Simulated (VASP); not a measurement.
## CoCl2: geometry relaxation (part 1 of 3)

CoCl2 (3 atoms in the cell), computed with Kohn-Sham DFT of a periodic cell, PBE with D3(BJ), VASP PAW PBE potentials, recommended, spin-polarised (VASP 6.6.1).

The structure derives from an entry of the Crystallography Open Database.

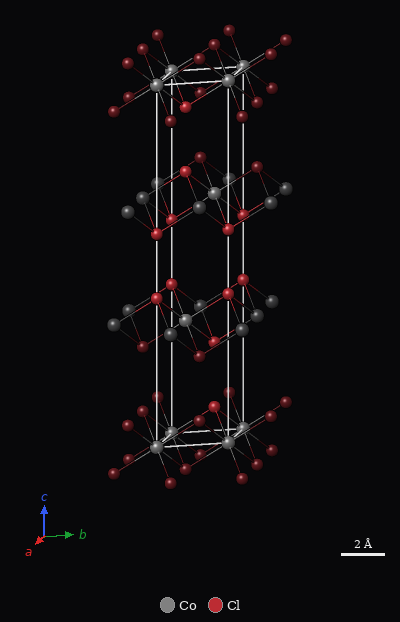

Figure 1. The structure as given in the input (ball-and-stick view of the cell 3 times as large as that of the calculation, set on its symmetry axes, seen slightly off an axis; neighbours outside the cell are drawn fainter). Near neighbours in the crystal (not all of them lie inside the picture): Co has 6 Cl at 2.45 Å; Cl has 3 Co at 2.45 Å.

INCAR
```
SYSTEM = CoCl2
ALGO = Normal ; AMIX = 0.2
AMIX_MAG = 0.8 ; BMIX = 1E-4
BMIX_MAG = 1E-4 ; EDIFF = 1E-6
EDIFFG = -0.01 ; ENCUT = 600
GGA = PE ; IBRION = 2
ISIF = 3 ; ISMEAR = 0
ISPIN = 2 ; IVDW = 12
LASPH = .True. ; LCHARG = .False.
LMAXMIX = 4 ; LORBIT = 11
LREAL = .False. ; LWAVE = .False.
MAGMOM = 3 0 0 ; NELM = 150
NSW = 90 ; PREC = Accurate
SIGMA = 0.03
```

KPOINTS
```
k-points
0
Gamma
  9 9 9
  0 0 0
```

POSCAR
```
CoCl2
1.0
    1.7765000000      1.0256627500      5.7863333300
   -1.7765000000      1.0256627500      5.7863333300
    0.0000000000     -2.0513255100      5.7863333300
Co Cl
1 2
Direct
    0.0000000000      0.0000000000      0.0000000000
    0.5891333300      0.5891333300      0.5891333300
    0.4108666700      0.4108666700      0.4108666700
```

Run on 1 thread of Intel Xeon (Granite Rapids), 64 GiB of memory available, shared host.

Run as:
```bash
cat potpaw_PBE.64/Co/POTCAR potpaw_PBE.64/Cl/POTCAR > POTCAR
mpirun -np 1 vasp_std > vasp.out
```

OSZICAR
```
N       E                     dE             d eps       ncg     rms          rms(c)
DAV:   1     0.177342706039E+03    0.17734E+03   -0.11208E+04  5780   0.144E+03
DAV:   2     0.576320205344E+01   -0.17158E+03   -0.16294E+03  6431   0.290E+02
DAV:   3    -0.131239101460E+02   -0.18887E+02   -0.18545E+02  7510   0.107E+02
DAV:   4    -0.135980856735E+02   -0.47418E+00   -0.47340E+00  7675   0.181E+01
DAV:   5    -0.136134405212E+02   -0.15355E-01   -0.15351E-01  8786   0.305E+00    0.122E+01
DAV:   6    -0.121831632598E+02    0.14303E+01   -0.67947E+00  7529   0.397E+01    0.108E+01
DAV:   7    -0.122898851886E+02   -0.10672E+00   -0.87139E-01  6776   0.608E+00    0.823E+00
DAV:   8    -0.123208989651E+02   -0.31014E-01   -0.52238E-01  8630   0.831E+00    0.508E+00
DAV:   9    -0.122978529150E+02    0.23046E-01   -0.29410E-01  8987   0.618E+00    0.209E+00
DAV:  10    -0.123174455633E+02   -0.19593E-01   -0.56675E-02  7906   0.230E+00    0.933E-01
DAV:  11    -0.123101355608E+02    0.73100E-02   -0.94400E-03  8544   0.131E+00    0.537E-01
DAV:  12    -0.123080696876E+02    0.20659E-02   -0.25624E-02  8541   0.966E-01    0.139E-01
DAV:  13    -0.123083364850E+02   -0.26680E-03   -0.11430E-03  8542   0.330E-01    0.721E-02
DAV:  14    -0.123083138378E+02    0.22647E-04   -0.90209E-05  9017   0.148E-01    0.420E-02
DAV:  15    -0.123083200327E+02   -0.61949E-05   -0.37458E-05  7631   0.857E-02    0.195E-02
DAV:  16    -0.123083248580E+02   -0.48254E-05   -0.15632E-05  7207   0.414E-02    0.776E-03
DAV:  17    -0.123083247752E+02    0.82872E-07   -0.41186E-07  3377   0.112E-02
   1 F= -.12996020E+02 E0= -.12996020E+02  d E =-.129960E+02  mag=     3.0000
       N       E                     dE             d eps       ncg     rms          rms(c)
DAV:   1    -0.124376328858E+02   -0.12931E+00   -0.75792E+00  5866   0.240E+01    0.280E+00
DAV:   2    -0.123926215472E+02    0.45011E-01   -0.42801E-01  7470   0.643E+00    0.174E+00
DAV:   3    -0.123396494224E+02    0.52972E-01   -0.89355E-02  6602   0.265E+00    0.839E-01
DAV:   4    -0.123325000308E+02    0.71494E-02   -0.28491E-02  7406   0.148E+00    0.570E-01
DAV:   5    -0.123312274803E+02    0.12726E-02   -0.13299E-03  7350   0.381E-01    0.392E-01
DAV:   6    -0.123303903307E+02    0.83715E-03   -0.12407E-03  7438   0.404E-01    0.140E-01
DAV:   7    -0.123303762079E+02    0.14123E-04   -0.18640E-04  7615   0.107E-01    0.713E-02
DAV:   8    -0.123303765012E+02   -0.29325E-06   -0.34589E-05  8382   0.500E-02    0.432E-02
DAV:   9    -0.123303770815E+02   -0.58034E-06   -0.22241E-05  8240   0.513E-02    0.174E-02
DAV:  10    -0.123303783927E+02   -0.13111E-05   -0.14545E-05  6243   0.259E-02    0.830E-03
DAV:  11    -0.123303785444E+02   -0.15175E-06   -0.34499E-07  3178   0.688E-03
   2 F= -.13038356E+02 E0= -.13038356E+02  d E =-.423363E-01  mag=     3.0000
       N       E                     dE             d eps       ncg     rms          rms(c)
DAV:   1    -0.123327971869E+02   -0.24188E-02   -0.38552E-01  5889   0.550E+00    0.626E-01
DAV:   2    -0.123305490468E+02    0.22481E-02   -0.21741E-02  7483   0.147E+00    0.402E-01
DAV:   3    -0.123278173353E+02    0.27317E-02   -0.44933E-03  6611   0.585E-01    0.195E-01
DAV:   4    -0.123274387143E+02    0.37862E-03   -0.15606E-03  7368   0.348E-01    0.132E-01
DAV:   5    -0.123273805323E+02    0.58182E-04   -0.62468E-05  7221   0.832E-02    0.939E-02
DAV:   6    -0.123273404941E+02    0.40038E-04   -0.68579E-05  7449   0.926E-02    0.336E-02
DAV:   7    -0.123273413457E+02   -0.85166E-06   -0.11123E-05  6981   0.265E-02    0.157E-02
DAV:   8    -0.123273418846E+02   -0.53891E-06   -0.12629E-06  3593   0.112E-02
   3 F= -.13039889E+02 E0= -.13039889E+02  d E =-.438695E-01  mag=     3.0000
       N       E                     dE             d eps       ncg     rms          rms(c)
DAV:   1    -0.124503738926E+02   -0.12303E+00   -0.40384E+00  5932   0.197E+01    0.231E+00
DAV:   2    -0.123944534812E+02    0.55920E-01   -0.24471E-01  7681   0.971E+00    0.134E+00
DAV:   3    -0.123763753731E+02    0.18078E-01   -0.19930E-02  7564   0.113E+00    0.824E-01
DAV:   4    -0.123618388549E+02    0.14537E-01   -0.31227E-02  7506   0.146E+00    0.443E-01
DAV:   5    -0.123609784244E+02    0.86043E-03   -0.28900E-03  8725   0.814E-01    0.305E-01
DAV:   6    -0.123604119747E+02    0.56645E-03   -0.63831E-04  7445   0.235E-01    0.147E-01
DAV:   7    -0.123603382906E+02    0.73684E-04   -0.23406E-04  9354   0.189E-01    0.655E-02
DAV:   8    -0.123603391906E+02   -0.90001E-06   -0.56792E-05  6163   0.896E-02    0.352E-02
DAV:   9    -0.123603340161E+02    0.51745E-05   -0.41442E-05  8163   0.694E-02    0.220E-02
DAV:  10    -0.123603332666E+02    0.74954E-06   -0.50283E-06  6378   0.214E-02
   4 F= -.13059467E+02 E0= -.13059467E+02  d E =-.195780E-01  mag=     3.0000
       N       E                     dE             d eps       ncg     rms          rms(c)
DAV:   1    -0.124966433078E+02   -0.13631E+00   -0.50789E+00  5952   0.220E+01    0.259E+00
DAV:   2    -0.124268645005E+02    0.69779E-01   -0.30482E-01  7667   0.109E+01    0.149E+00
DAV:   3    -0.124043696836E+02    0.22495E-01   -0.25053E-02  7670   0.127E+00    0.919E-01
DAV:   4    -0.123860248704E+02    0.18345E-01   -0.40032E-02  7455   0.163E+00    0.494E-01
DAV:   5    -0.123849864922E+02    0.10384E-02   -0.35672E-03  8655   0.916E-01    0.342E-01
DAV:   6    -0.123842704979E+02    0.71599E-03   -0.78393E-04  7449   0.265E-01    0.166E-01
DAV:   7    -0.123841766052E+02    0.93893E-04   -0.29929E-04  9326   0.211E-01    0.732E-02
DAV:   8    -0.123841793133E+02   -0.27082E-05   -0.71793E-05  6111   0.100E-01    0.397E-02
DAV:   9    -0.123841727937E+02    0.65196E-05   -0.52757E-05  8302   0.786E-02    0.246E-02
DAV:  10    -0.123841719326E+02    0.86107E-06   -0.63234E-06  6669   0.238E-02
   5 F= -.13068958E+02 E0= -.13068958E+02  d E =-.290685E-01  mag=     3.0000
       N       E                     dE             d eps       ncg     rms          rms(c)
DAV:   1    -0.123980250452E+02   -0.13852E-01   -0.41933E-01  5970   0.622E+00    0.744E-01
DAV:   2    -0.123923106116E+02    0.57144E-02   -0.25289E-02  7853   0.292E+00    0.421E-01
DAV:   3    -0.123903817891E+02    0.19288E-02   -0.21780E-03  7630   0.352E-01    0.256E-01
DAV:   4    -0.123889805143E+02    0.14013E-02   -0.29596E-03  7484   0.442E-01    0.137E-01
DAV:   5    -0.123888896463E+02    0.90868E-04   -0.27885E-04  8928   0.249E-01    0.953E-02
DAV:   6    -0.123888301616E+02    0.59485E-04   -0.64111E-05  7178   0.710E-02    0.473E-02
DAV:   7    -0.123888193715E+02    0.10790E-04   -0.25123E-05  9249   0.611E-02    0.204E-02
DAV:   8    -0.123888183639E+02    0.10076E-05   -0.56791E-06  6015   0.293E-02    0.109E-02
DAV:   9    -0.123888179304E+02    0.43348E-06   -0.39537E-06  4296   0.206E-02
   6 F= -.13069628E+02 E0= -.13069628E+02  d E =-.297388E-01  mag=     3.0000
       N       E                     dE             d eps       ncg     rms          rms(c)
DAV:   1    -0.123905836329E+02   -0.17653E-02   -0.30446E-02  5973   0.167E+00    0.200E-01
DAV:   2    -0.123901722648E+02    0.41137E-03   -0.18462E-03  7981   0.777E-01    0.113E-01
DAV:   3    -0.123900340971E+02    0.13817E-03   -0.15861E-04  7624   0.942E-02    0.684E-02
DAV:   4    -0.123899353729E+02    0.98724E-04   -0.20442E-04  7586   0.118E-01    0.370E-02
DAV:   5    -0.123899280345E+02    0.73384E-05   -0.20548E-05  8923   0.668E-02    0.258E-02
DAV:   6    -0.123899226915E+02    0.53431E-05   -0.48247E-06  6548   0.192E-02    0.128E-02
DAV:   7    -0.123899211129E+02    0.15786E-05   -0.13227E-06  3148   0.172E-02    0.498E-03
DAV:   8    -0.123899207763E+02    0.33655E-06   -0.10098E-06  3020   0.137E-02
   7 F= -.13069667E+02 E0= -.13069667E+02  d E =-.297782E-01  mag=     3.0000
       N       E                     dE             d eps       ncg     rms          rms(c)
DAV:   1    -0.123903337425E+02   -0.41263E-03   -0.88958E-01  5780   0.550E+00    0.564E-01
DAV:   2    -0.123934943968E+02   -0.31607E-02   -0.42916E-02  7622   0.191E+00    0.221E-01
DAV:   3    -0.123933816670E+02    0.11273E-03   -0.11843E-03  7634   0.340E-01    0.149E-01
DAV:   4    -0.123932196414E+02    0.16203E-03   -0.32352E-04  7798   0.175E-01    0.101E-01
DAV:   5    -0.123931893218E+02    0.30320E-04   -0.14435E-04  8697   0.926E-02    0.595E-02
DAV:   6    -0.123931833447E+02    0.59770E-05   -0.19360E-05  8376   0.750E-02    0.243E-02
DAV:   7    -0.123931831595E+02    0.18523E-06   -0.10664E-05  7125   0.274E-02    0.123E-02
DAV:   8    -0.123931833285E+02   -0.16903E-06   -0.75932E-07  3171   0.944E-03
   8 F= -.13072442E+02 E0= -.13072442E+02  d E =-.277413E-02  mag=     3.0000
       N       E                     dE             d eps       ncg     rms          rms(c)
DAV:   1    -0.123932283080E+02   -0.45149E-04   -0.13130E-01  5780   0.211E+00    0.216E-01
DAV:   2    -0.123936952158E+02   -0.46691E-03   -0.63569E-03  7625   0.736E-01    0.858E-02
DAV:   3    -0.123936783008E+02    0.16915E-04   -0.17448E-04  7661   0.130E-01    0.578E-02
DAV:   4    -0.123936557482E+02    0.22553E-04   -0.49883E-05  7881   0.691E-02    0.389E-02
DAV:   5    -0.123936522244E+02    0.35238E-05   -0.20481E-05  8733   0.348E-02    0.232E-02
DAV:   6    -0.123936514922E+02    0.73216E-06   -0.22252E-06  4715   0.276E-02
   9 F= -.13072723E+02 E0= -.13072723E+02  d E =-.305597E-02  mag=     3.0000
       N       E                     dE             d eps       ncg     rms          rms(c)
DAV:   1    -0.124251450840E+02   -0.31493E-01   -0.81268E-01  6618   0.980E+00    0.116E+00
DAV:   2    -0.124116402038E+02    0.13505E-01   -0.52936E-02  8441   0.394E+00    0.622E-01
DAV:   3    -0.124063385098E+02    0.53017E-02   -0.68401E-03  7116   0.660E-01    0.334E-01
DAV:   4    -0.124038080806E+02    0.25304E-02   -0.58627E-03  6017   0.467E-01    0.192E-01
DAV:   5    -0.124036885143E+02    0.11957E-03   -0.26909E-04  8222   0.262E-01    0.153E-01
DAV:   6    -0.124035555494E+02    0.13296E-03   -0.10792E-04  6401   0.104E-01    0.644E-02
DAV:   7    -0.124035361359E+02    0.19414E-04   -0.17438E-05  7820   0.521E-02    0.216E-02
DAV:   8    -0.124035350797E+02    0.10562E-05   -0.64084E-06  6709   0.310E-02    0.138E-02
DAV:   9    -0.124035352244E+02   -0.14469E-06   -0.13534E-06  3202   0.982E-03
  10 F= -.13074221E+02 E0= -.13074221E+02  d E =-.149742E-02  mag=     3.0000
       N       E                     dE             d eps       ncg     rms          rms(c)
DAV:   1    -0.124081817936E+02   -0.46467E-02   -0.75584E-02  6635   0.297E+00    0.355E-01
DAV:   2    -0.124069273072E+02    0.12545E-02   -0.49240E-03  8450   0.117E+00    0.189E-01
DAV:   3    -0.124064288216E+02    0.49849E-03   -0.65292E-04  7198   0.209E-01    0.101E-01
DAV:   4    -0.124062014799E+02    0.22734E-03   -0.51923E-04  6064   0.138E-01    0.584E-02
DAV:   5    -0.124061892219E+02    0.12258E-04   -0.25574E-05  8271   0.816E-02    0.465E-02
DAV:   6    -0.124061746983E+02    0.14524E-04   -0.97374E-06  6342   0.324E-02    0.196E-02
DAV:   7    -0.124061714101E+02    0.32882E-05   -0.11277E-06  3484   0.171E-02    0.594E-03
DAV:   8    -0.124061711410E+02    0.26907E-06   -0.83308E-07  3136   0.137E-02
  11 F= -.13074323E+02 E0= -.13074323E+02  d E =-.159929E-02  mag=     3.0000
       N       E                     dE             d eps       ncg     rms          rms(c)
DAV:   1    -0.124069075139E+02   -0.73610E-03   -0.44973E-03  6627   0.723E-01    0.868E-02
DAV:   2    -0.124068333895E+02    0.74124E-04   -0.29422E-04  8473   0.284E-01    0.459E-02
DAV:   3    -0.124068037575E+02    0.29632E-04   -0.39584E-05  7205   0.525E-02    0.242E-02
DAV:   4    -0.124067905271E+02    0.13230E-04   -0.30154E-05  6110   0.333E-02    0.144E-02
DAV:   5    -0.124067894956E+02    0.10315E-05   -0.12573E-06  4701   0.199E-02    0.108E-02
DAV:   6    -0.124067879630E+02    0.15326E-05   -0.11523E-06  3034   0.113E-02    0.534E-03
DAV:   7    -0.124067874628E+02    0.50023E-06   -0.19219E-07  2972   0.787E-03
  12 F= -.13074323E+02 E0= -.13074323E+02  d E =-.159979E-02  mag=     3.0000
       N       E                     dE             d eps       ncg     rms          rms(c)
DAV:   1    -0.124065717197E+02    0.21624E-03   -0.63945E-04  6707   0.270E-01    0.326E-02
DAV:   2    -0.124065607936E+02    0.10926E-04   -0.41593E-05  8431   0.107E-01    0.176E-02
DAV:   3    -0.124065564058E+02    0.43878E-05   -0.54696E-06  6101   0.192E-02    0.945E-03
DAV:   4    -0.124065544230E+02    0.19828E-05   -0.43392E-06  5775   0.126E-02    0.538E-03
DAV:   5    -0.124065544523E+02   -0.29281E-07   -0.16672E-07  2922   0.761E-03
  13 F= -.13074323E+02 E0= -.13074323E+02  d E =-.160011E-02  mag=     3.0000
       N       E                     dE             d eps       ncg     rms          rms(c)
DAV:   1    -0.124066381778E+02   -0.83755E-04   -0.27640E-02  5780   0.959E-01    0.883E-02
DAV:   2    -0.124067520447E+02   -0.11387E-03   -0.13033E-03  7655   0.299E-01    0.366E-02
DAV:   3    -0.124067510406E+02    0.10041E-05   -0.24457E-05  7706   0.548E-02    0.246E-02
DAV:   4    -0.124067490427E+02    0.19979E-05   -0.45658E-06  7322   0.165E-02    0.160E-02
DAV:   5    -0.124067489986E+02    0.44155E-07   -0.26689E-06  5633   0.114E-02
  14 F= -.13074361E+02 E0= -.13074361E+02  d E =-.377782E-04  mag=     3.0000
```

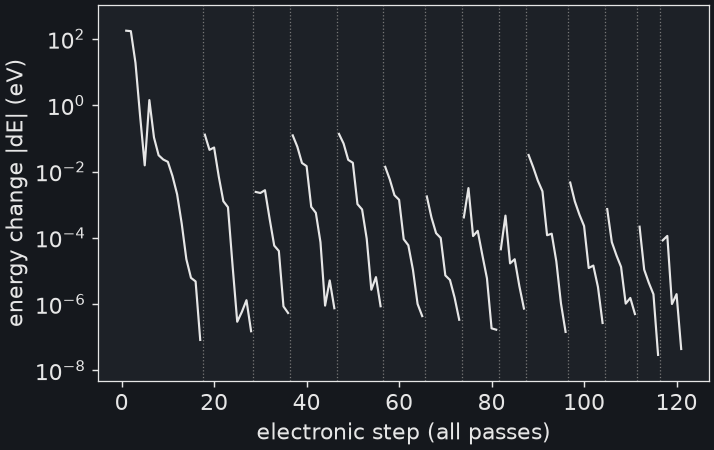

Figure 2. Convergence of the self-consistent field: energy change |dE| against the electronic step. Each stretch between dotted lines is the SCF of one geometry step of a relaxation. The 14 ionic steps take 5 to 17 electronic steps each. The density is held fixed in the first few steps, and dE rises again when its update begins.

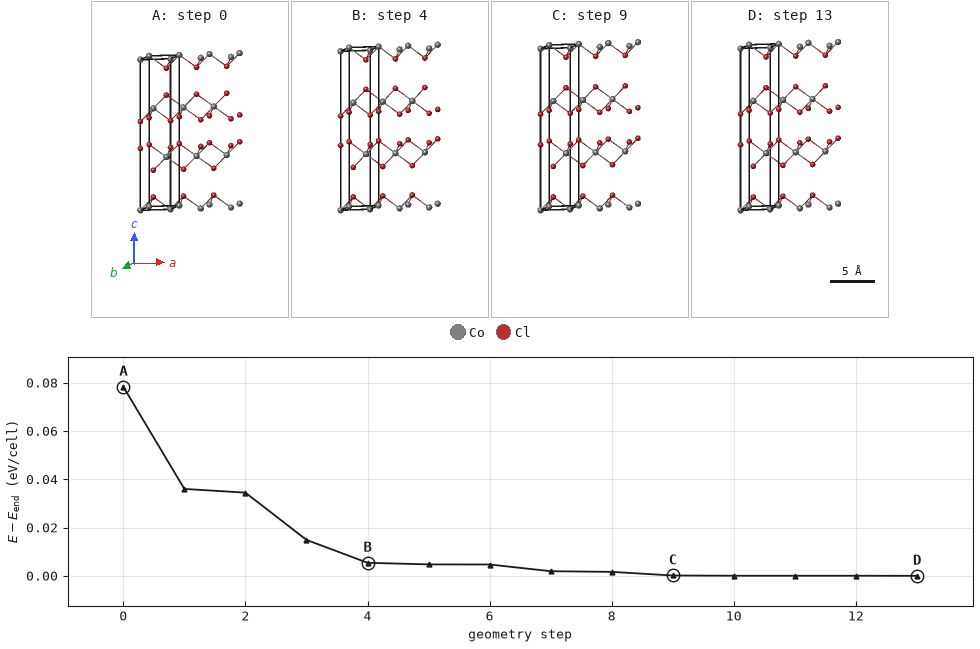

Figure 3. Frames of the relaxation (ball-and-stick view of the cell 3 times as large as that of the calculation, set on its symmetry axes, repeated 3 × 1 × 1, seen at an oblique angle) above the curves, on which the letters mark them (steps are counted from 0).

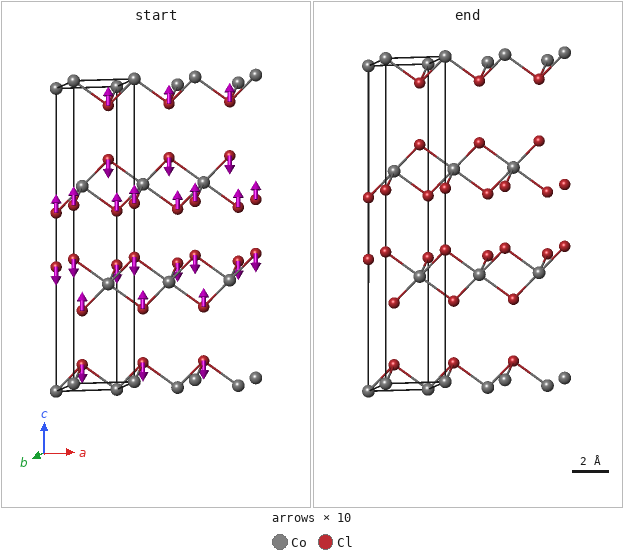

Figure 4. Before (left) and after (right) the relaxation, at one scale (ball-and-stick view of the cell 3 times as large as that of the calculation, set on its symmetry axes, repeated 3 × 1 × 1, seen at an oblique angle). The pink arrows give the displacements (without the part carried along by the change of the cell), magnified 10 times. The largest moves relative to the cell, 0.11 Å, are those of Cl2 and Cl3. Co stays in place. The volume changes by +3.7 %, with a = b 3.553 → 3.492 Å (−1.7 %), c 17.359 → 18.646 Å (+7.4 %). Distances before and after: Co1–Cl2 2.453 → 2.419 Å. The space group stays R-3m (No. 166). After 13 geometry steps the energy has fallen by 78.3 meV per cell of the calculation. Largest force component: 0.58 eV/Å at the start, 0.0033 eV/Å at the end. (Atoms are counted from 1 in the order of the input.)

Parts of OUTCAR
```
SYSTEM = CoCl2
   AMIX = 0.2
   AMIX_MAG = 0.8
   EDIFF = 1E-6
   EDIFFG = -0.01
   ENCUT = 600
   GGA = PE
   IBRION = 2
   ISIF = 3
   ISMEAR = 0
   ISPIN = 2
   IVDW = 12
   LASPH = .True.
   LORBIT = 11
   LREAL = .False.
   NELM = 150
   NSW = 90
   PREC = Accurate
 IVDW          = 12
 VDW_S6        =  1.00000000  s6, scaling of the dipole-dipole dispersion
 VDW_S8        =  0.78750002  s8, scaling of the dipole-quadrupole dispersion
 VDW_A1        =  0.42890000  a1, scaling of the critical radii
 VDW_A2        =  4.44070005  a2, offset of the critical radii
 VDW_RADIUS    = 50.20216178  two-body interaction cutoff (in Angstroms)
 VDW_CNRADIUS  = 21.16708996  CN, coordination number cutoff (in Angstroms)

 ion  position               nearest neighbor table
   1  0.000  0.000  0.000-   2 2.45   3 2.45   2 2.45   2 2.45   3 2.45   3 2.45
   2  0.589  0.589  0.589-   1 2.45   1 2.45   1 2.45
   3  0.411  0.411  0.411-   1 2.45   1 2.45   1 2.45

  LATTYP: Found a trigonal (rhomboedric) cell.
 ALAT       =     6.1391847775
 COS(alpha) =     0.8325292330

  Lattice vectors:

 A1 = (   1.7765000000,   1.0256627500,   5.7863333300)
 A2 = (  -1.7765000000,   1.0256627500,   5.7863333300)
 A3 = (   0.0000000000,  -2.0513255100,   5.7863333300)

Analysis of symmetry for initial positions (statically):
=====================================================================
 Subroutine PRICEL returns:
 Original cell was already a primitive cell.

 Routine SETGRP: Setting up the symmetry group for a
 trigonal (rhombohedral) supercell.
```

Cost: the PBE+D3(BJ) cell relaxation behind this (3 atoms in its input) took 36 min on one MPI rank of Intel Xeon 6975P-C (Granite Rapids). The machine was shared with other jobs, which can slow a run.
